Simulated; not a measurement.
# Optical absorption of SiC by PBE, LDA and r²SCAN

Moissanite 3C (SiC), space group F4̄3m (No. 216), with a = 4.358 Å. The same cell was run with PBE, LDA and r²SCAN on 10 × 10 × 10 k-points, from independent transitions between the bands. The plot shows ε₂.

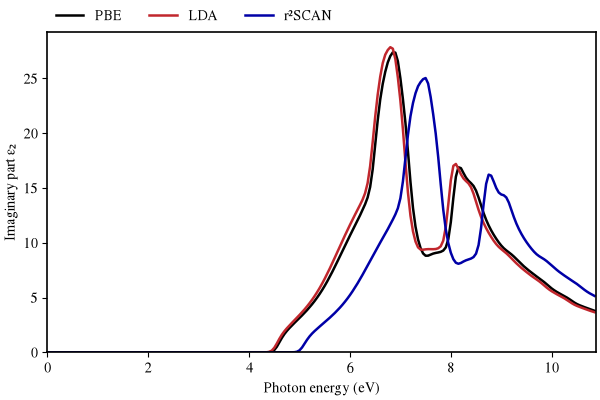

| functional | smallest vertical gap (eV) | ε∞ | one peak of ε₂ (eV) |
| --- | --- | --- | --- |
| PBE | 4.55 | 7.19 | 6.9 |
| LDA | 4.51 | 7.30 | 6.8 |
| r²SCAN | 5.05 | 6.54 | 7.5 |

r²SCAN opens the widest vertical gap, 5.05 eV, 0.54 eV more than LDA, and has the lowest ε∞. Moved up by 0.65 eV, the curve of LDA stays within 11 % of the tallest peak from that of r²SCAN. Small bumps can be left over from the k-mesh. The attraction between electron and hole is left out; it would move strength to lower energies. Local fields are left out. With PBE the smallest gap of all, 1.50 eV on the mesh, is indirect; the weak absorption that sets in there needs phonons and is missing here. All of these functionals as a rule give too small a gap.

Values given without a source come from calculations.

What the underlying runs cost (SCF and optical response, SiC, 2 atoms, k-mesh 9×9×9, dense mesh 10×10×10), all on 4 threads of Intel Xeon Platinum 8488C (Sapphire Rapids), shared host:

| level | cutoff | wall time |
| --- | --- | --- |
| PBE | 420 eV | 1.9 s |
| LDA | 420 eV | 1.9 s |
| r2SCAN | 500 eV | 2.8 s |
